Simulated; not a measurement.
# GdMgNi4: single-point calculation (part 1 of 2)

System: GdMgNi4 (F-43m, 6 atoms in the cell).
Method: DFT PBE, scalar-relativistic, plane waves, PAW, spin-polarised.

The structure derives from a Materials Project entry. Figures and captions count atoms from 1; the log counts them from 0 in places.

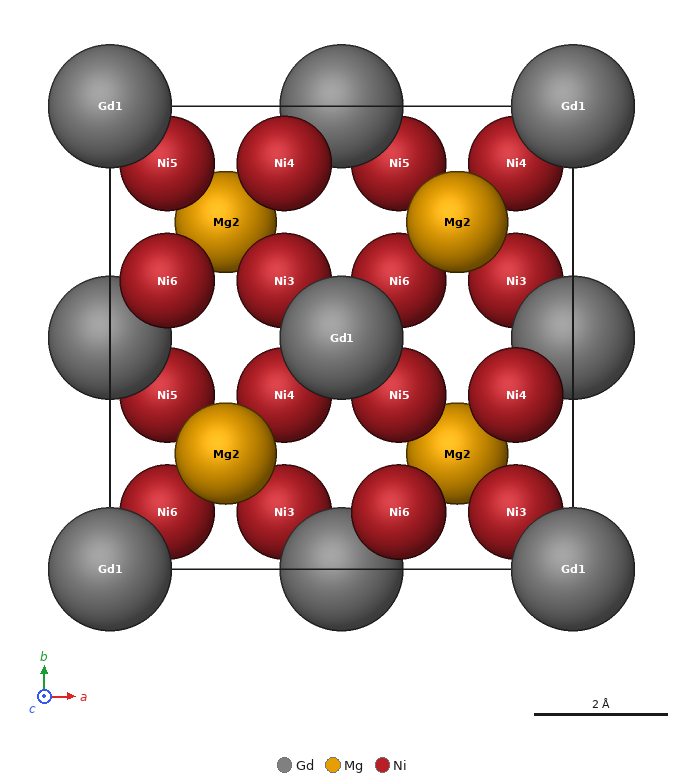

Fig. 1: The input geometry (spheres-only view of the cell 4 times as large as that of the calculation, set on its symmetry axes, along the c axis; atoms are numbered from 1 in the order of the input). An atom can appear more than once, as a periodic image.

**Key numbers**

| quantity | value |
| --- | --- |
| outcome | converged |
| space group (tolerance 0.01 Å) | F-43m (216) |
| electrons treated | 100 |
| free energy | −34617.2639 eV |
| Fermi energy | 15.483 eV |
| gap on the k-point mesh | none (metallic) |
| net moment of the cell | 7.02 μB |
| integrated absolute moment | 7.19 μB |
| pressure | 2.31 GPa |
| largest force (length of the vector) | 0.043 eV/Å |
| hardware | 8 threads of Intel Xeon (Granite Rapids), 32 GiB of memory available, shared host |
| wall time | 1.8 s (CPU time 10 s) |
| peak memory | 0.64 GiB |

The electronic state found may not be the lowest one.

**The input**
```yaml
crystal:
  lattice:
    - [0.0, 3.49303584, 3.49303584]
    - [3.49303584, 0.0, 3.49303584]
    - [3.49303584, 3.49303584, 0.0]
  atoms:
    - { symbol: Gd, position: [0.0, 0.0, 0.0], spin: 7.0 }
    - { symbol: Mg, position: [0.25, 0.25, 0.25] }
    - { symbol: Ni, position: [0.62360706, 0.12917882, 0.62360706], spin: 0.8 }
    - { symbol: Ni, position: [0.62360706, 0.62360706, 0.12917882], spin: 0.8 }
    - { symbol: Ni, position: [0.62360706, 0.62360706, 0.62360706], spin: 0.8 }
    - { symbol: Ni, position: [0.12917882, 0.62360706, 0.62360706], spin: 0.8 }
basis:
  ecutwfc: 420
kpoints:
  mp_grid: { grid: [4, 4, 4] }
hamiltonian:
  xc: pbe
scf:
  occupations: { method: gaussian, width: 0.1 }
  lower_state_search: "off"
output:
  forces: true
  stress: true
  eigenvalues: true
  populations: true
  hubbard: { sites: [{ species: Gd, l: f }] }
magnetization:
  spin_polarized: true
```

Command:
```bash
dft run input.yaml --threads 8 --pin off --max-ram 14336MiB --backend cpu --events-out ev --progress --plain --runs-dir out
```

**What the program printed**
```
Gd: projections on atomic orbitals take those of the free atom [Kr 4d10] 4f7 5s2 5p6 5d1 6s2, of charge +0.00 (hamiltonian.pseudopotentials.projection_atoms); the dataset's partial waves leave at most 2.5e-4 of an orbital's norm unspanned inside its sphere
Engine: dft, x86_64-unknown-linux-gnu
Pseudopotentials: kind: paw
Pseudopotential: Gd, paw, valence charge 18, recommended cutoff 420 eV (normal), Gd.paw
Pseudopotential: Mg, paw, valence charge 10, recommended cutoff 420 eV (normal), Mg.paw
Pseudopotential: Ni, paw, valence charge 18, recommended cutoff 420 eV (normal), Ni.paw
Functional definition: PBE
  parameter kappa = 0.804
  parameter beta = 0.06672455060314922
  exchange = pbe_x(kappa = kappa, mu = beta*pi^2/3)
  correlation = pbe_c(beta = beta)
Crystal: 6 atoms, lattice volume = 85.239 Å³
Basis set: ecut = 420 eV, 1687 PW (Γ), exchange–correlation on 72×72×72 points (8 copies of the dense FFT grid, shifted against one another)
Bands: 67, of which v1, the nominal top of the filled ones, is band 50 counted from 1 (49 counted from 0)
Symmetry: 24 space group operations
Space group: F-43m (ITA 216), of the structure as read, at distance tolerance 4.4e-5 Å
Magnetic group: BNS 216.74 (UNI 1576), of the structure as read, at distance tolerance 4.4e-5 Å
k-points: 8 of 64 (time reversal used)
Non-local potential: Gd, projectors of the file, l = 0: 3, l = 1: 2, l = 2: 2, l = 3: 3
Non-local potential: Mg, projectors of the file, l = 0: 3, l = 1: 2, l = 2: 1
Non-local potential: Ni, projectors of the file, l = 0: 3, l = 1: 2, l = 2: 3, l = 3: 1
PAW form: soft (Blöchl's): semilocal exchange-correlation on the pseudo side does not see the compensation charge
PAW one-centre angular grid: Gd, 590 points (default); XC on 64 Gauss nodes
PAW one-centre angular grid: Mg, 110 points (default); XC on 64 Gauss nodes
PAW one-centre angular grid: Ni, 590 points (default); XC on 64 Gauss nodes
Initial density: superposition of atomic densities (chi_scale 0.1, normalization cell, long waves kept (reshape's long-wave potential 0.00 eV rms))
Starting moments: Σ|m| = 10.2 μB on 5 of 6 sites
Initial wavefunctions: pseudopotential atomic-orbital guess
Functional: x = pbe(κ = 0.804, μ = 0.2195149727645171), c = pbe(β = 0.06672455060314922)
iter 1 solved again at ethr=1.95e-3 eV; its pass at ethr=3.10e-3 eV (dr2=1.95e0 eV) is discarded
SCF iter   1: F=—  HF=-34614.298230 eV  |F-HF|=—  |Δ(HF+E_count)|=         —  Δρ=1.68e-1 (↑1.61e-1 ↓1.68e-1)  dr2=1.96e0  dr2_m=2.04e1  M=8.319 μB ∫|m|=8.408 μB  β_m=0.30  ethr=1.95e-3  ⟨swp⟩=1.1  Hψ=4757  notcnv=0
preconditioner: auto → Kerker (q_TF=auto, 2.802 Å⁻¹)  [metal: Δε(μ)=0.005 eV  Ē_g=8.427 eV  σ=0.100 eV  W_gap=0.03  n_scr=26 (ndim 8)  ℏωp=30.6 eV  f_vac=0.000  D(μ)=6.33/eV (n_scr^D=64)]
spin=Collinear: Kerker preconditioning applied to the charge; magnetization (m = ρ↑ − ρ↓) channel mixes plain (no charge-response kernel on spin).
SCF iter   2: F=—  HF=-34615.637239 eV  |F-HF|=—  |Δ(HF+E_count)|=    1.34e0  Δρ=1.40e-1 (↑1.11e-1 ↓1.40e-1)  dr2=2.22e0  dr2_m=1.20e1  M=7.844 μB ∫|m|=7.994 μB  β_m=0.30  ethr=1.95e-3  ⟨swp⟩=2.1  Hψ=1731  notcnv=0
preconditioner: auto → Resta (q_TF=auto, 2.802 Å⁻¹)  ε∞=13.5  [insulator: Δε(μ)=0.105 eV  Ē_g=8.649 eV  σ=0.100 eV  W_gap=0.53  n_scr=26 (ndim 8)  ℏωp=30.6 eV  f_vac=0.000  D(μ)=3.79/eV (n_scr^D=26)  ε∞_Penn≈13.5]
spin=Collinear: Resta preconditioning applied to the charge; magnetization (m = ρ↑ − ρ↓) channel mixes plain (no charge-response kernel on spin).
SCF iter   3: F=—  HF=-34616.411946 eV  |F-HF|=—  |Δ(HF+E_count)|=   7.75e-1  Δρ=9.30e-2 (↑8.28e-2 ↓9.30e-2)  dr2=6.31e-1  dr2_m=5.97e0  M=7.836 μB ∫|m|=7.974 μB  β_m=0.30  ethr=1.95e-3  ⟨swp⟩=2.0  Hψ=1410  notcnv=0  defer=108
SCF iter   4: F=—  HF=-34616.783878 eV  |F-HF|=—  |Δ(HF+E_count)|=   3.72e-1  Δρ=6.99e-2 (↑6.15e-2 ↓6.99e-2)  dr2=2.24e-1  dr2_m=3.36e0  M=7.784 μB ∫|m|=7.919 μB  β_m=0.30  ethr=6.31e-4  ⟨swp⟩=2.6  Hψ=1639  notcnv=0  defer=108
SCF iter   5: F=—  HF=-34616.939652 eV  |F-HF|=—  |Δ(HF+E_count)|=   1.56e-1  Δρ=4.98e-2 (↑4.98e-2 ↓4.79e-2)  dr2=1.23e-2  dr2_m=1.86e0  M=7.649 μB ∫|m|=7.787 μB  β_m=0.30  ethr=2.24e-4  ⟨swp⟩=2.0  Hψ=1607  notcnv=0  defer=108
SCF iter   6: F=—  HF=-34617.088659 eV  |F-HF|=—  |Δ(HF+E_count)|=   1.49e-1  Δρ=3.78e-2 (↑3.78e-2 ↓3.46e-2)  dr2=1.29e-2  dr2_m=1.02e0  M=7.515 μB ∫|m|=7.652 μB  β_m=0.30  ethr=1.23e-5  ⟨swp⟩=2.0  Hψ=2074  notcnv=0  defer=108
SCF iter   7: F=—  HF=-34617.164304 eV  |F-HF|=—  |Δ(HF+E_count)|=   7.56e-2  Δρ=2.94e-2 (↑2.94e-2 ↓2.61e-2)  dr2=2.10e-2  dr2_m=6.00e-1  M=7.412 μB ∫|m|=7.546 μB  β_m=0.30  ethr=1.23e-5  ⟨swp⟩=2.1  Hψ=1583  notcnv=0  defer=108
SCF iter   8: F=—  HF=-34617.202159 eV  |F-HF|=—  |Δ(HF+E_count)|=   3.79e-2  Δρ=2.15e-2 (↑2.15e-2 ↓2.14e-2)  dr2=1.10e-3  dr2_m=3.60e-1  M=7.345 μB ∫|m|=7.469 μB  β_m=0.30  ethr=1.23e-5  ⟨swp⟩=2.1  Hψ=1419  notcnv=0  defer=108
SCF iter   9: F=—  HF=-34617.225961 eV  |F-HF|=—  |Δ(HF+E_count)|=   2.38e-2  Δρ=1.78e-2 (↑1.57e-2 ↓1.78e-2)  dr2=4.91e-3  dr2_m=2.20e-1  M=7.290 μB ∫|m|=7.404 μB  β_m=0.30  ethr=1.10e-6  ⟨swp⟩=2.0  Hψ=1545  notcnv=0  defer=108
SCF iter  10: F=—  HF=-34617.240276 eV  |F-HF|=—  |Δ(HF+E_count)|=   1.43e-2  Δρ=1.39e-2 (↑1.23e-2 ↓1.39e-2)  dr2=2.80e-3  dr2_m=1.34e-1  M=7.248 μB ∫|m|=7.352 μB  β_m=0.30  ethr=1.10e-6  ⟨swp⟩=2.0  Hψ=1555  notcnv=0  defer=108
Mixer restart at iter 10: flushing history
spin-set hold released at iteration 10 (site moments contracting): the magnetisation degrees of freedom join the quasi-Newton model from the next iteration; the mixer history was flushed
SCF iter  11: F=—  HF=-34617.248738 eV  |F-HF|=—  |Δ(HF+E_count)|=   8.46e-3  Δρ=1.03e-2 (↑1.02e-2 ↓1.03e-2)  dr2=3.04e-4  dr2_m=8.21e-2  M=7.216 μB ∫|m|=7.312 μB  β_m=0.65  ethr=1.10e-6  ⟨swp⟩=2.0  Hψ=1417  notcnv=0  defer=108
SCF iter  12: F=—  HF=-34617.274343 eV  |F-HF|=—  |Δ(HF+E_count)|=   2.56e-2  Δρ=9.42e-3 (↑4.03e-3 ↓9.42e-3)  dr2=1.13e-1  dr2_m=6.05e-3  M=7.092 μB ∫|m|=7.158 μB  β_m=0.51  ethr=3.04e-7  ⟨swp⟩=3.5  Hψ=2449  notcnv=0  defer=108
SCF iter  13: F=—  HF=-34617.262812 eV  |F-HF|=—  |Δ(HF+E_count)|=   1.15e-2  Δρ=3.15e-3 (↑3.15e-3 ↓1.37e-3)  dr2=2.12e-3  dr2_m=3.87e-3  M=7.089 μB ∫|m|=7.149 μB  β_m=0.76  ethr=3.04e-7  ⟨swp⟩=3.1  Hψ=2514  notcnv=0  defer=111
SCF iter  14: F=—  HF=-34617.263963 eV  |F-HF|=—  |Δ(HF+E_count)|=   1.15e-3  Δρ=9.84e-4 (↑9.84e-4 ↓8.02e-4)  dr2=7.52e-4  dr2_m=4.70e-4  M=7.047 μB ∫|m|=7.144 μB  β_m=0.80  ethr=3.04e-7  ⟨swp⟩=2.3  Hψ=1791  notcnv=0  defer=111
SCF iter  15: F=—  HF=-34617.264304 eV  |F-HF|=—  |Δ(HF+E_count)|=   3.41e-4  Δρ=8.30e-4 (↑8.30e-4 ↓3.66e-4)  dr2=6.56e-4  dr2_m=9.93e-5  M=7.031 μB ∫|m|=7.179 μB  β_m=0.61  ethr=3.04e-7  ⟨swp⟩=2.6  Hψ=1734  notcnv=0  defer=111
SCF iter  16: F=—  HF=-34617.263911 eV  |F-HF|=—  |Δ(HF+E_count)|=   3.93e-4  Δρ=6.81e-5 (↑5.87e-5 ↓6.81e-5)  dr2=5.88e-6  dr2_m=1.34e-6  M=7.022 μB ∫|m|=7.189 μB  β_m=0.78  ethr=3.04e-7  ⟨swp⟩=2.2  Hψ=1551  notcnv=0  defer=111
SCF iter  17: F=—  HF=-34617.263910 eV  |F-HF|=—  |Δ(HF+E_count)|=   8.81e-7  Δρ=6.42e-5 (↑5.11e-5 ↓6.42e-5)  dr2=7.98e-6  dr2_m=6.24e-8  M=7.021 μB ∫|m|=7.192 μB  β_m=0.89  ethr=5.88e-9  ⟨swp⟩=2.1  Hψ=1387  notcnv=0  defer=111
iter 18 met the thresholds in force, and the SCF goes on: an eigenvalue changes by 0.56 meV, over its tolerance of 0.50 meV (output.eigenvalues, Limitations)
SCF iter  18: F=-34617.263909 eV  HF=-34617.263909 eV  |F-HF|=1.44e-8  |Δ(HF+E_count)|=   4.46e-7  Δρ=9.38e-6 (↑9.38e-6 ↓4.47e-6)  dr2=4.84e-8  dr2_m=2.45e-8  M=7.021 μB ∫|m|=7.193 μB  β_m=0.94  ethr=1.00e-10  ⟨swp⟩=10.6  Hψ=5896  notcnv=0
SCF iter  19: F=-34617.263909 eV  HF=-34617.263909 eV  |F-HF|=3.17e-8  |Δ(HF+E_count)|=   2.57e-8  Δρ=3.80e-6 (↑3.80e-6 ↓2.58e-6)  dr2=2.52e-8  dr2_m=7.21e-10  M=7.020 μB ∫|m|=7.193 μB  ethr=4.84e-11  ⟨swp⟩=2.0  Hψ=3029  notcnv=0
SCF 1 converged in 19 iterations: F = -34617.263909 eV  dr2 = 2.52e-8
  greatest PAW one-centre occupation: 1.000 electrons in one spin orbital (limit 2), on the Ni atom at site 4 (counted from 0), in its partial waves of l = 1
```

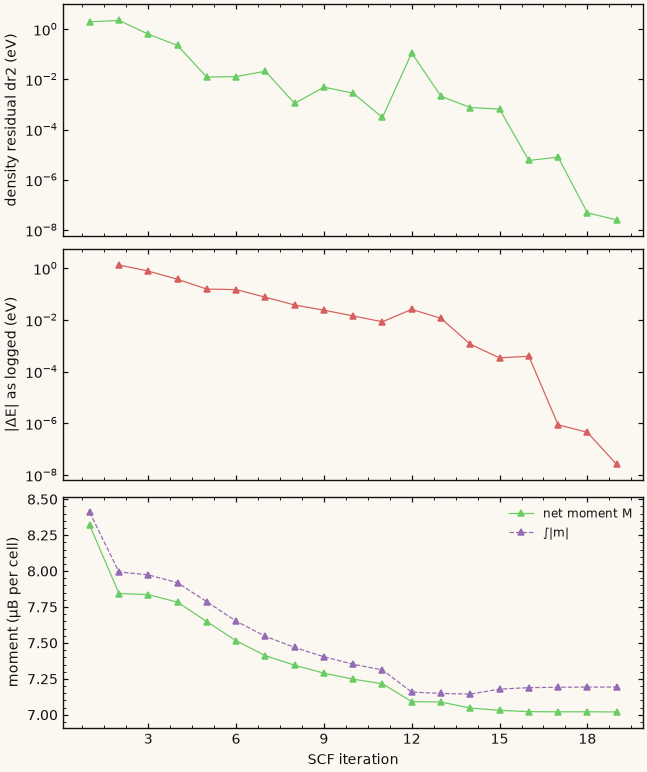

Fig. 2: Convergence of the self-consistent field: density residual dr2, size of the energy change and magnetic moment against the SCF iteration. The residual falls unevenly and jumps up by a factor of two or more 2 times on the way down. The net moment goes from 8.3 to 7.0 μB per cell.
